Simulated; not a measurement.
# ZnCdSe₂: crystal structure

ZnCdSe₂ (space group P3m1, No. 156), with a = 4.124 Å and c = 6.831 Å. The picture shows the structure after relaxing cell and atoms with PBEsol.

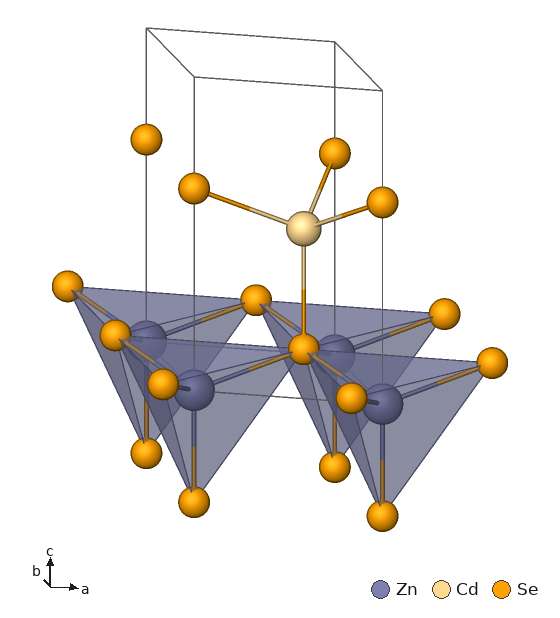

The Zn atoms sit inside the shaded polyhedra. The frame is the conventional cell. Atoms beyond the cell are drawn where they complete the neighbours of those inside.

Each Zn has four Se neighbours, 2.44–2.49 Å away, at the corners of a tetrahedron. Each Cd has four Se neighbours, 2.59–2.62 Å away, at the corners of a tetrahedron. The ZnSe₄ tetrahedra share corners with one another. The CdSe₄ tetrahedra share corners with one another. The bonds link all atoms into one three-dimensional net.

The conventional cell holds 1 formula unit in 100.6 Å³, which makes a density of 5.54 g/cm³. The structure is taken as given: this run doesn't tell whether it is the form that the compound takes at room conditions.

Run time: 29 s on 4 threads of Arm Neoverse V2, shared host (cell relaxation, PBEsol, ZnCdSe2, 4 atoms, k-mesh 12×12×6, cutoff 420 eV).
